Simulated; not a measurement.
## Run report: O$_{3}$, molecular dynamics

O$_{3}$, computed with RKS revPBE/6-31G*.

The geometry comes from this level: PBE-D4/def2-TZVP. Figures and captions count atoms from 1; the log counts them from 0 in places.

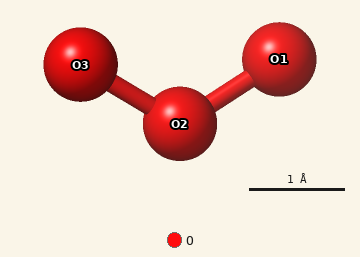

Fig. 1: The input geometry (ball-and-stick view, seen at a tilt; atoms are numbered from 1 in the order of the input). Bond lengths as drawn: O–O 1.27 Å.

The input
```yaml
crystal:
  periodic: [false, false, false]
  atoms:
    - {symbol: O, position_ang: [0.945504, -0.490708, 0.327845]}
    - {symbol: O, position_ang: [-0.238012, -0.022259, 0.363949]}
    - {symbol: O, position_ang: [-0.707492, 0.512977, -0.691784]}
basis:
  gaussian: {orbitals: "6-31G*"}
hamiltonian: {xc: {name: revPBE}}
md: {timestep: 1 fs, n_steps: 20, ensemble: nvt_nose_hoover, temperature: 1000, initial_velocities: maxwell_boltzmann, seed: 657}
scf: {omitted_lower_state_checks: [starts]}
```

Run on 2 threads of Intel Xeon, 54 GiB of memory available, shared host.

Run as:
```bash
dft run in.yaml --threads 2 --pin off --events-out ev --progress --plain --max-ram 4352MiB
```

The program's output
```
Functional definition: revPBE
  name "revPBE"
  cite "Zhang & Yang, Phys. Rev. Lett. 80, 890 (1998) doi:10.1103/PhysRevLett.80.890"
  cite "Perdew, Burke & Ernzerhof, Phys. Rev. Lett. 77, 3865 (1996) doi:10.1103/PhysRevLett.77.3865"
  parameter kappa = 1.245
  parameter beta = 0.06672455060314922
  exchange = pbe_x(kappa = kappa, mu = beta*pi^2/3)
  correlation = pbe_c(beta = beta)
these checks for a lower state are left out or cut short: starts
405 factors; their error is unknown
mean field evaluation 1: about -6128.8231 eV, gradient 5.1e1 eV
mean field evaluation 2: about -6108.7741 eV, gradient 1.2e2 eV
mean field evaluation 4: about -6132.8681 eV, gradient 2.6e0 eV
mean field evaluation 8: about -6132.8566 eV, gradient 3.9e-2 eV
mean field -6132.85665142 eV, -225.3783249400 hartree, gradient 4.7e-5 eV, S^2 0.000000; 0 other end points of the search recorded, 0 dependent functions left out
the calculation of the forces begins
reference -6132.85666164 eV, -225.3783253157 hartree; 12, 12 occupied and 33, 33 virtual orbitals, 405 factors
md step     0: t =     0.00 fs  T =  1000.0 K  F+E_penalty+E_count = -6132.85665142 eV  E_kin = 0.129260 eV  conserved = -6132.72739142 eV  (22 SCF iters)
these checks for a lower state are left out or cut short: starts, cluster_reference, orbital_swaps, neighbouring_geometries, increment
405 factors; their error is unknown
mean field evaluation 16: about -6132.8748 eV, gradient 1.2e-2 eV
mean field -6132.85114502 eV, -225.3781225835 hartree, gradient 2.1e-5 eV, S^2 0.000000; 0 other end points of the search recorded, 0 dependent functions left out
[... from here on the field's lines of each further geometry are left out, up to the last ...]
md step     1: t =     1.00 fs  T =   958.0 K  F+E_penalty+E_count = -6132.85114502 eV  E_kin = 0.123833 eV  conserved = -6132.72731204 eV  (28 SCF iters)
md step     2: t =     2.00 fs  T =   840.0 K  F+E_penalty+E_count = -6132.83566040 eV  E_kin = 0.108575 eV  conserved = -6132.72708717 eV  (27 SCF iters)
md step     3: t =     3.00 fs  T =   672.5 K  F+E_penalty+E_count = -6132.81368734 eV  E_kin = 0.086921 eV  conserved = -6132.72677172 eV  (28 SCF iters)
md step     4: t =     4.00 fs  T =   492.5 K  F+E_penalty+E_count = -6132.79010085 eV  E_kin = 0.063665 eV  conserved = -6132.72644939 eV  (28 SCF iters)
md step     5: t =     5.00 fs  T =   337.9 K  F+E_penalty+E_count = -6132.76986227 eV  E_kin = 0.043677 eV  conserved = -6132.72620978 eV  (28 SCF iters)
md step     6: t =     6.00 fs  T =   236.5 K  F+E_penalty+E_count = -6132.75665037 eV  E_kin = 0.030574 eV  conserved = -6132.72611411 eV  (29 SCF iters)
md step     7: t =     7.00 fs  T =   199.8 K  F+E_penalty+E_count = -6132.75193918 eV  E_kin = 0.025824 eV  conserved = -6132.72616671 eV  (29 SCF iters)
md step     8: t =     8.00 fs  T =   221.8 K  F+E_penalty+E_count = -6132.75491898 eV  E_kin = 0.028671 eV  conserved = -6132.72631692 eV  (29 SCF iters)
md step     9: t =     9.00 fs  T =   285.1 K  F+E_penalty+E_count = -6132.76323953 eV  E_kin = 0.036846 eV  conserved = -6132.72648878 eV  (29 SCF iters)
md step    10: t =    10.00 fs  T =   368.7 K  F+E_penalty+E_count = -6132.77414433 eV  E_kin = 0.047661 eV  conserved = -6132.72661909 eV  (29 SCF iters)
md step    11: t =    11.00 fs  T =   456.1 K  F+E_penalty+E_count = -6132.78543605 eV  E_kin = 0.058949 eV  conserved = -6132.72668062 eV  (29 SCF iters)
md step    12: t =    12.00 fs  T =   537.7 K  F+E_penalty+E_count = -6132.79591878 eV  E_kin = 0.069504 eV  conserved = -6132.72668441 eV  (29 SCF iters)
md step    13: t =    13.00 fs  T =   611.1 K  F+E_penalty+E_count = -6132.80528323 eV  E_kin = 0.078986 eV  conserved = -6132.72666284 eV  (28 SCF iters)
md step    14: t =    14.00 fs  T =   676.7 K  F+E_penalty+E_count = -6132.81364844 eV  E_kin = 0.087475 eV  conserved = -6132.72665274 eV  (28 SCF iters)
md step    15: t =    15.00 fs  T =   734.6 K  F+E_penalty+E_count = -6132.82102378 eV  E_kin = 0.094951 eV  conserved = -6132.72668171 eV  (12 SCF iters)
md step    16: t =    16.00 fs  T =   780.6 K  F+E_penalty+E_count = -6132.82690521 eV  E_kin = 0.100901 eV  conserved = -6132.72675898 eV  (28 SCF iters)
md step    17: t =    17.00 fs  T =   806.0 K  F+E_penalty+E_count = -6132.83014143 eV  E_kin = 0.104181 eV  conserved = -6132.72687260 eV  (28 SCF iters)
md step    18: t =    18.00 fs  T =   798.5 K  F+E_penalty+E_count = -6132.82913162 eV  E_kin = 0.103219 eV  conserved = -6132.72698755 eV  (28 SCF iters)
md step    19: t =    19.00 fs  T =   746.9 K  F+E_penalty+E_count = -6132.82236436 eV  E_kin = 0.096549 eV  conserved = -6132.72705162 eV  (28 SCF iters)
the calculation of the forces begins
reference -6132.80922050 eV, -225.3765818861 hartree; 12, 12 occupied and 33, 33 virtual orbitals, 405 factors
these checks for a lower state are left out or cut short: starts
405 factors; their error is unknown
mean field -6132.80921022 eV, -225.3765815084 hartree, gradient 1.3e-5 eV, S^2 0.000000; 0 other end points of the search recorded, 0 dependent functions left out
the calculation of the forces begins
reference -6132.80922050 eV, -225.3765818861 hartree; 12, 12 occupied and 33, 33 virtual orbitals, 405 factors
md step    20: t =    20.00 fs  T =   646.7 K  F+E_penalty+E_count = -6132.80921022 eV  E_kin = 0.083590 eV  conserved = -6132.72700802 eV  (12 SCF iters)
```

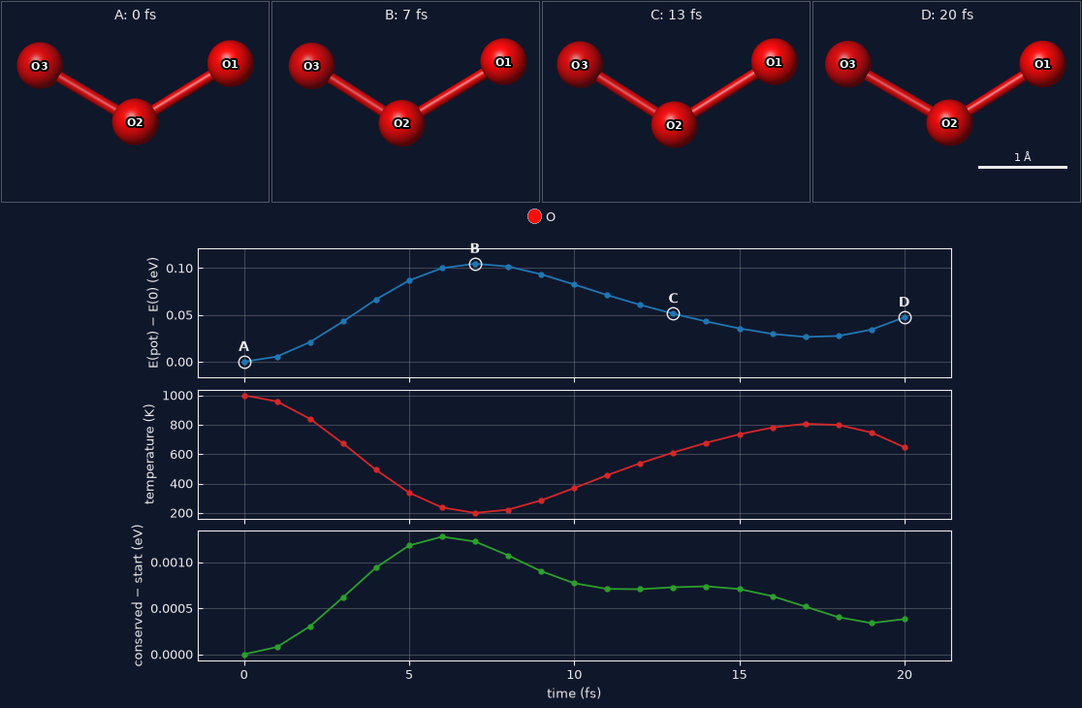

Fig. 2: Frames of the molecular dynamics (ball-and-stick, seen on its broad side) above the curves, on which the letters mark them. The trajectory kept here has 21 frames over 20 fs. The temperature starts at 1000 K, ranges from 200 to 1000 K and averages 651 K over the second half. The potential energy ends 0.047 eV above its first value. The conserved quantity stays within 0.0013 eV. After an unweighted best fit of the last frame on the first, the root-mean-square displacement is 0.03 Å.

```
Total energy: -6132.80922050 eV, -225.3765818861 hartree
Atom 0 at     0.947279    -0.493888     0.335377 Å, force     0.784631    -0.295807    -0.069136 eV/Å
Atom 1 at    -0.220179    -0.037192     0.387521 Å, force    -1.357824     0.912746    -1.107931 eV/Å
Atom 2 at    -0.727100     0.531090    -0.722888 Å, force     0.573193    -0.616940     1.177067 eV/Å
Dipole moment:    -0.015673    -0.034633     0.125540 e Å
Checks for a lower state left out: starts
```

Trajectory as extended XYZ (Å, eV, eV/Å), 21 frames, from step=0 to step=20
```
3
Properties=species:S:1:pos:R:3:forces:R:3 step=0 time_fs=0.0 energy=-6132.85665 temperature=1000.0
O     0.9455   -0.4907    0.3278    0.7325  -0.2868  -0.0319
O    -0.2380   -0.0223    0.3639   -0.4509  -0.0422   0.6894
O    -0.7075    0.5130   -0.6918   -0.2817   0.3290  -0.6575
3
Properties=species:S:1:pos:R:3:forces:R:3 step=1 time_fs=1.0 energy=-6132.85114 temperature=958.0
O     0.9507   -0.4926    0.3271    0.3273  -0.1341   0.0040
O    -0.2458   -0.0179    0.3603    0.1391  -0.3916   1.0263
O    -0.7049    0.5105   -0.6874   -0.4665   0.5257  -1.0303
3
Properties=species:S:1:pos:R:3:forces:R:3 step=2 time_fs=2.0 energy=-6132.83566 temperature=840.0
O     0.9560   -0.4945    0.3264   -0.0388   0.0017   0.0429
O    -0.2535   -0.0138    0.3572    0.6894  -0.7213   1.3521
O    -0.7026    0.5083   -0.6836   -0.6506   0.7195  -1.3951
3
Properties=species:S:1:pos:R:3:forces:R:3 step=3 time_fs=3.0 energy=-6132.81369 temperature=672.5
O     0.9614   -0.4964    0.3257   -0.3600   0.1186   0.0840
O    -0.2608   -0.0101    0.3550    1.1773  -1.0103   1.6310
O    -0.7006    0.5066   -0.6806   -0.8174   0.8917  -1.7150
3
Properties=species:S:1:pos:R:3:forces:R:3 step=4 time_fs=4.0 energy=-6132.79010 temperature=492.5
O     0.9665   -0.4983    0.3250   -0.6374   0.2173   0.1265
O    -0.2673   -0.0070    0.3537    1.5856  -1.2382   1.8216
O    -0.6992    0.5053   -0.6787   -0.9482   1.0209  -1.9481
3
Properties=species:S:1:pos:R:3:forces:R:3 step=5 time_fs=5.0 energy=-6132.76986 temperature=337.9
O     0.9713   -0.5000    0.3244   -0.8758   0.3001   0.1692
O    -0.2730   -0.0047    0.3536    1.9029  -1.3883   1.8870
O    -0.6983    0.5047   -0.6780   -1.0271   1.0882  -2.0562
3
Properties=species:S:1:pos:R:3:forces:R:3 step=6 time_fs=6.0 energy=-6132.75665 temperature=236.5
O     0.9755   -0.5016    0.3239   -1.0808   0.3697   0.2108
O    -0.2774   -0.0032    0.3546    2.1252  -1.4518   1.8051
O    -0.6981    0.5048   -0.6785   -1.0444   1.0820  -2.0159
3
Properties=species:S:1:pos:R:3:forces:R:3 step=7 time_fs=7.0 energy=-6132.75194 temperature=199.8
O     0.9790   -0.5029    0.3236   -1.2566   0.4283   0.2499
O    -0.2806   -0.0026    0.3566    2.2557  -1.4298   1.5757
O    -0.6984    0.5055   -0.6802   -0.9991   1.0015  -1.8255
3
Properties=species:S:1:pos:R:3:forces:R:3 step=8 time_fs=8.0 energy=-6132.75492 temperature=221.8
O     0.9818   -0.5040    0.3234   -1.4052   0.4772   0.2849
O    -0.2824   -0.0028    0.3597    2.3043  -1.3340   1.2218
O    -0.6994    0.5068   -0.6831   -0.8991   0.8568  -1.5067
3
Properties=species:S:1:pos:R:3:forces:R:3 step=9 time_fs=9.0 energy=-6132.76324 temperature=285.1
O     0.9838   -0.5048    0.3234   -1.5261   0.5166   0.3144
O    -0.2829   -0.0039    0.3634    2.2842  -1.1828   0.7838
O    -0.7009    0.5087   -0.6868   -0.7581   0.6662  -1.0982
3
Properties=species:S:1:pos:R:3:forces:R:3 step=10 time_fs=10.0 energy=-6132.77414 temperature=368.7
O     0.9848   -0.5053    0.3235   -1.6163   0.5459   0.3367
O    -0.2819   -0.0057    0.3677    2.2087  -0.9974   0.3097
O    -0.7029    0.5109   -0.6912   -0.5924   0.4514  -0.6464
3
Properties=species:S:1:pos:R:3:forces:R:3 step=11 time_fs=11.0 energy=-6132.78544 temperature=456.1
O     0.9849   -0.5054    0.3239   -1.6709   0.5636   0.3504
O    -0.2797   -0.0080    0.3721    2.0882  -0.7967  -0.1550
O    -0.7053    0.5134   -0.6960   -0.4174   0.2332  -0.1954
3
Properties=species:S:1:pos:R:3:forces:R:3 step=12 time_fs=12.0 energy=-6132.79592 temperature=537.7
O     0.9840   -0.5052    0.3245   -1.6826   0.5671   0.3542
O    -0.2761   -0.0109    0.3764    1.9278  -0.5949  -0.5738
O    -0.7079    0.5161   -0.7009   -0.2451   0.0278   0.2196
3
Properties=species:S:1:pos:R:3:forces:R:3 step=13 time_fs=13.0 energy=-6132.80528 temperature=611.1
O     0.9820   -0.5047    0.3252   -1.6428   0.5534   0.3467
O    -0.2714   -0.0141    0.3804    1.7267  -0.3996  -0.9221
O    -0.7106    0.5188   -0.7057   -0.0839  -0.1538   0.5754
3
Properties=species:S:1:pos:R:3:forces:R:3 step=14 time_fs=14.0 energy=-6132.81365 temperature=676.7
O     0.9791   -0.5038    0.3262   -1.5412   0.5188   0.3265
O    -0.2657   -0.0175    0.3839    1.4797  -0.2131  -1.1863
O    -0.7134    0.5213   -0.7101    0.0615  -0.3057   0.8598
3
Properties=species:S:1:pos:R:3:forces:R:3 step=15 time_fs=15.0 energy=-6132.82102 temperature=734.6
O     0.9752   -0.5026    0.3274   -1.3670   0.4591   0.2928
O    -0.2590   -0.0211    0.3866    1.1779  -0.0332  -1.3620
O    -0.7161    0.5237   -0.7140    0.1891  -0.4259   1.0691
3
Properties=species:S:1:pos:R:3:forces:R:3 step=16 time_fs=16.0 energy=-6132.82690 temperature=780.6
O     0.9705   -0.5012    0.3288   -1.1100   0.3704   0.2450
O    -0.2517   -0.0247    0.3885    0.8115   0.1445  -1.4509
O    -0.7188    0.5259   -0.7173    0.2985  -0.5149   1.2059
3
Properties=species:S:1:pos:R:3:forces:R:3 step=17 time_fs=17.0 energy=-6132.83014 temperature=806.0
O     0.9651   -0.4995    0.3303   -0.7627   0.2497   0.1831
O    -0.2438   -0.0282    0.3895    0.3723   0.3254  -1.4593
O    -0.7213    0.5277   -0.7198    0.3904  -0.5751   1.2762
3
Properties=species:S:1:pos:R:3:forces:R:3 step=18 time_fs=18.0 energy=-6132.82913 temperature=798.5
O     0.9593   -0.4976    0.3320   -0.3234   0.0958   0.1083
O    -0.2358   -0.0316    0.3897   -0.1424   0.5139  -1.3967
O    -0.7235    0.5292   -0.7216    0.4658  -0.6097   1.2884
3
Properties=species:S:1:pos:R:3:forces:R:3 step=19 time_fs=19.0 energy=-6132.82236 temperature=746.9
O     0.9532   -0.4957    0.3337    0.2000  -0.0886   0.0229
O    -0.2278   -0.0346    0.3890   -0.7263   0.7111  -1.2751
O    -0.7255    0.5303   -0.7226    0.5263  -0.6224   1.2521
3
Properties=species:S:1:pos:R:3:forces:R:3 step=20 time_fs=20.0 energy=-6132.80921 temperature=646.7
O     0.9473   -0.4939    0.3354    0.7846  -0.2958  -0.0691
O    -0.2202   -0.0372    0.3875   -1.3578   0.9127  -1.1079
O    -0.7271    0.5311   -0.7229    0.5732  -0.6169   1.1771
```

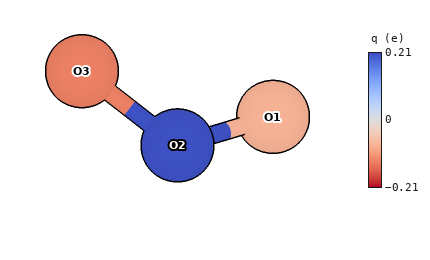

Fig. 3: Mulliken charges, as the colour of each atom (ball-and-stick view, seen at a tilt; atoms are numbered from 1 in the order of the input). By element: O −0.13 to +0.20 e.

Key numbers

```json
{"quantity": "outcome", "value": "finished"}
{"quantity": "mean temperature over the second half", "value": "651 K"}
{"quantity": "trajectory", "value": "20 steps, 20 fs"}
{"quantity": "ensemble", "value": "nvt_nose_hoover"}
{"quantity": "temperature in the input", "value": "1000 K"}
{"quantity": "time step", "value": "1 fs"}
{"quantity": "potential energy (last step)", "value": "−6132.8092 eV"}
{"quantity": "SCF solution under orbital rotations (last step)", "value": "stable"}
{"quantity": "largest force (length of the vector) (last step)", "value": "1.976 eV/Å"}
{"quantity": "dipole moment (last step)", "value": "0.63 D"}
{"quantity": "wall time", "value": "3.8 s (CPU time 6.8 s)"}
{"quantity": "peak memory", "value": "0.22 GiB"}
```

So short a trajectory is not equilibrated. The mean temperature stays far from the 1000 K of the thermostat over the second half: the run isn't equilibrated.
